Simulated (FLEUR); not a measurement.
# A series of single points on Cu

System: Cu (Fm-3m, 1 atom in the cell).
Method: Kohn-Sham DFT of a periodic cell, PBEsol, all-electron, no spin polarisation (FLEUR MaX-R8.1 (later development tree)).

The 7 runs differ only in the geometry, by an even scaling of the cell at fixed fractional positions. The structure derives from an entry of the Crystallography Open Database.

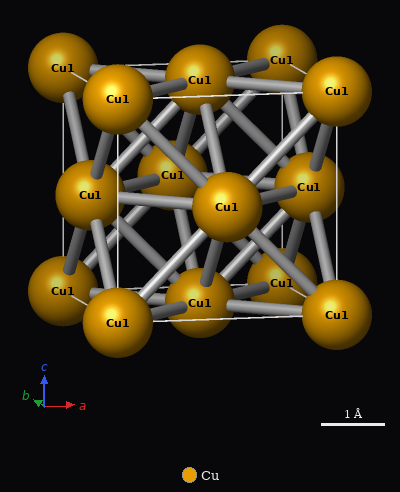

Figure 1. The structure of run 4 (ball-and-stick view of the cell 4 times as large as that of the calculation, set on its symmetry axes, seen slightly off an axis; atoms are numbered from 1 in the order of the input). An atom can appear more than once, as a periodic image.

## Input of run 4
```
<?xml version="1.0" encoding="UTF-8" standalone="no"?>
<fleurInput fleurInputVersion="0.39">
   <comment>
      Cu                                                                                                  
   </comment>
   <calculationSetup>
      <cutoffs Kmax="4.47" Gmax="13.9" GmaxXC="13.9" numbands="0"/>
      <scfLoop itmax="60" minDistance="0.00001" maxIterBroyd="15" imix="Anderson" alpha="0.05" precondParam="0.0" spinf="2.0" sdNocoIR="T"/>
      <coreElectrons ctail="T" frcor="F" kcrel="0" coretail_lmax="0"/>
      <xcFunctional name="PBEs" relativisticCorrections="F"/>
      <magnetism jspins="1"/>
      <soc l_soc="F" theta="0.0" phi="0.0" spav="F"/>
      <expertModes spex="0" secvar="F"/>
      <geometryOptimization l_f="T" forcealpha="1.0" forcemix="BFGS" epsdisp="0.0005" epsforce="0.0002"/>
      <ldaU l_linMix="F" mixParam="0.05" spinf="1.0"/>
   </calculationSetup>
   <cell>
      <bzIntegration valenceElectrons="19.0" mode="hist" fermiSmearingEnergy="0.00183747">
         <kPointListSelection listName="default-1"/>
         <!-- k-points included here -->
         <xi:include xmlns:xi="http://www.w3.org/2001/XInclude" href="kpts.xml"> </xi:include>
      </bzIntegration>
      <!-- symmetry operations included here -->
      <xi:include xmlns:xi="http://www.w3.org/2001/XInclude" href="sym.xml"> </xi:include>
      <bulkLattice scale="1.0">
         <bravaisMatrix>
            <row-1>    0.0000000000000000     3.4156799702145002     3.4156799702145002</row-1>
            <row-2>    3.4156799702145002     0.0000000000000000     3.4156799702145002</row-2>
            <row-3>    3.4156799702145002     3.4156799702145002     0.0000000000000000</row-3>
         </bravaisMatrix>
      </bulkLattice>
   </cell>
   <atomSpecies>
      <species name="Copper (Cu)" element="Cu" atomicNumber="29">
         <mtSphere radius="2.19" gridPoints="741" logIncrement="0.017"/>
         <atomicCutoffs lmax="9" lnonsphr="9"/>
         <electronConfig flipSpins="F">
            <coreConfig>(1s1/2) (2s1/2) (2p1/2) (2p3/2)</coreConfig>
            <valenceConfig>(3s1/2) (3p1/2) (3p3/2) (4s1/2) (3d3/2) (3d5/2)</valenceConfig>
            <stateOccupation state="(4s1/2)" spinUp="0.500000" spinDown="0.500000"/>
         </electronConfig>
         <energyParameters s="4" p="4" d="3" f="4"/>
         <lo type="SCLO" l="0" n="3" eDeriv="0"/>
         <lo type="SCLO" l="1" n="3" eDeriv="0"/>
         <lo type="SCLO" l="1" n="3" eDeriv="1"/>
         <lo type="SCLO" l="2" n="3" eDeriv="2"/>
         <lo type="SCLO" l="3" n="4" eDeriv="2"/>
      </species>
   </atomSpecies>
   <atomGroups>
      <atomGroup species="Copper (Cu)">
         <relPos label="                   1">.0000000000 .0000000000 .0000000000</relPos>
         <force calculate="T" relaxXYZ="TTT"/>
      </atomGroup>
   </atomGroups>
   <output dos="F" band="F" slice="F">
      <checks vchk="F" cdinf="F"/>
      <bandDOS minEnergy="-.5*Htr" maxEnergy="0.5*Htr" sigma="0.015" storeEVData="T"/>
      <vacuumDOS vacdos="F" integ="F" star="F" nstars="0" locx1="0.0" locy1="0.0" locx2="0.0" locy2="0.0" nstm="0" tworkf="0.0"/>
      <unfoldingBand unfoldBand="F" supercellX="1" supercellY="1" supercellZ="1"/>
      <plotting iplot="0" polar="F">
         <plot TwoD="T" vec1="  1.0  0.0  0.0" vec2="  0.0  1.0  0.0" vec3="  0.0  0.0  1.0" zero="  0.0  0.0  0.0" file="plot"/>
      </plotting>
      <chargeDensitySlicing numkpt="0" minEigenval="0.0" maxEigenval="0.0" nnne="0" pallst="F"/>
      <specialOutput eonly="F"/>
      <moessbauerParams electricFieldGradient="T" isomerShift="T" coreHyperfine="T" valenceHyperfine="T"/>
      <magneticCircularDichroism mcd="F" energyLo="-10.0" energyUp="0.0"/>
   </output>
  <!-- We include the file relax.xml here to enable relaxations (see documentation) -->
  <xi:include xmlns:xi="http://www.w3.org/2001/XInclude" href="relax.xml"> <xi:fallback/> </xi:include>
</fleurInput>
```

Command:
```bash
inpgen -f crystal.txt -profile fastHighL; fleur_MPI
```

Lattice vectors (Å) and fractional positions of run 4:
```
   0.000000    1.807500    1.807500
   1.807500    0.000000    1.807500
   1.807500    1.807500    0.000000
Cu  0.000000  0.000000  0.000000
```

Run 3 has the same physical settings and fractional positions; its lattice vectors (Å) are:
```
   0.000000    1.795369    1.795369
   1.795369    0.000000    1.795369
   1.795369    1.795369    0.000000
```

## Results, with one run withheld

| run | volume per atom (Å³) | free energy per atom, from the lowest run given (meV) |
| --- | --- | --- |
| 1 | 11.102 | 1.91 |
| 2 | 11.338 | 0.00 |
| 3 | 11.574 | ? |
| 4 | 11.810 | 10.97 |
| 5 | 12.047 | 22.61 |
| 6 | 12.283 | 37.83 |
| 7 | 12.519 | 56.03 |

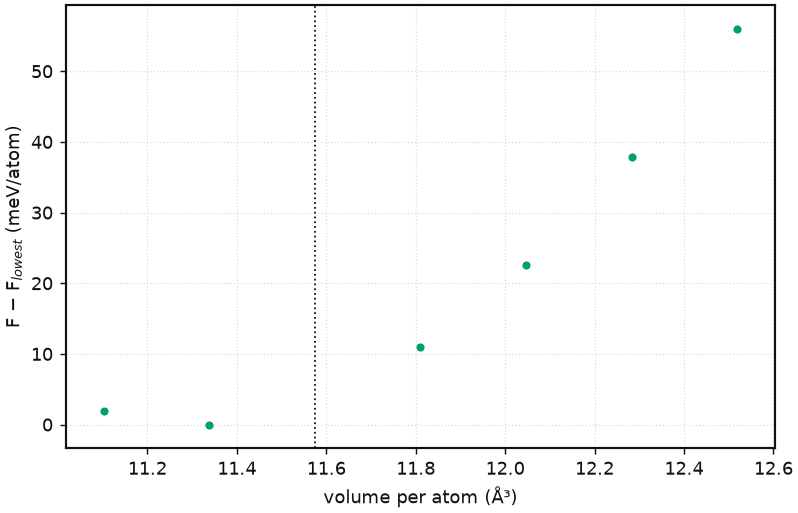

Figure 2. Free energy per atom of the runs given; the dotted line marks run 3.

What should run 3 give?

A cubic polynomial in V^(−2/3) (the Birch–Murnaghan form), fitted to the 6 runs given, misses them by at most 0.04 meV per atom. With x = V^(−2/3) − 0.19259 Å⁻², it reads F = 11.851 − 3955.7 x + 3.2342e+05 x² + 9.185e+05 x³ (meV per atom). At run 3 it gives 3.23 meV per atom, and the run itself gives 3.26. The fit has its minimum at 11.303 Å³ per atom, where V d²F/dV² gives 169 GPa: the bulk modulus at this level, since symmetry fixes the shape and the positions.

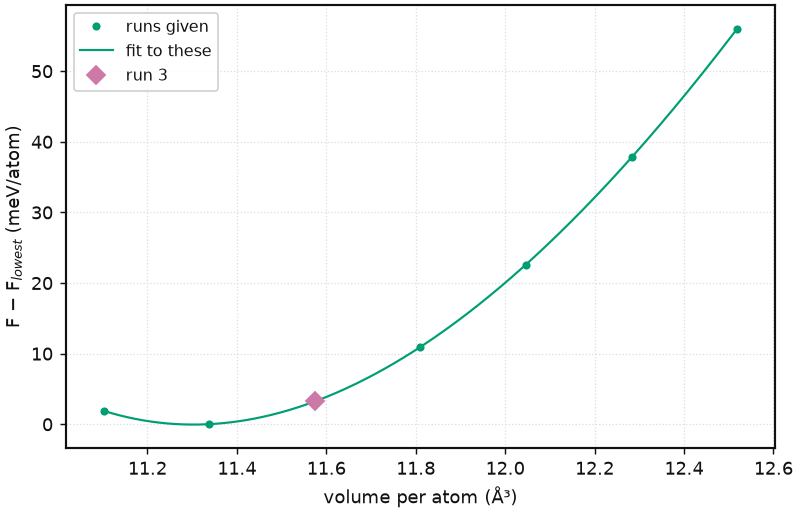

Figure 3. The fit and the withheld run.

## Output (run 3)
```
Welcome to FLEUR        (www.flapw.de)
      MaX-Release 8.1          (www.max-centre.eu)

 ========== k-point set info ==========
 Selected k-point list: default-1
 k-point list type: mesh
 13 x 13 x 13
 Number of k points: 84

 ------------Calculation Setup---------------------------
 Number of MPI-tasks      :            1
 Number of PE/node        :            1
 Number of OMP-threads    :            1
 Most efficient MPI parallelization for:
           1           2           3           4           6           7          12          14          21          28          42          84
 Additional eigenvalue parallelization possible
 Number of basis functions:          161
 Approximate size of matrices (H+S) per k-point:         0.000 GB
 --------------------------------------------------------

 Iteration:     1   Distance:      39.39062958 me/bohr^3

 Iteration:     2   Distance:      29.11854354 me/bohr^3

 Iteration:     3   Distance:       8.18473111 me/bohr^3

 Iteration:     4   Distance:       6.26338248 me/bohr^3

 Iteration:     5   Distance:       1.29276644 me/bohr^3

 Iteration:     6   Distance:       2.22931838 me/bohr^3

 Iteration:     7   Distance:       0.42741678 me/bohr^3

 Iteration:     8   Distance:       0.04996899 me/bohr^3

 Iteration:     9   Distance:       0.02290202 me/bohr^3

 Iteration:    10   Distance:       0.00020127 me/bohr^3

 Iteration:    11   Distance:       0.00015137 me/bohr^3

 Iteration:    12   Distance:       0.00001834 me/bohr^3

 Iteration:    13   Distance:       0.00000673 me/bohr^3

 ********************************************************************
 Run finished successfully
 Stop message:
   all done
 ********************************************************************
```

Wall time of the runs: PBEsol equation of state (6 runs), 10 to 13 s each; PBEsol single point, 25 s. They ran on one thread of Intel Xeon Platinum 8488C (Sapphire Rapids). The times give a sense of scale, and aren't a controlled comparison. The hosts were shared with other jobs.
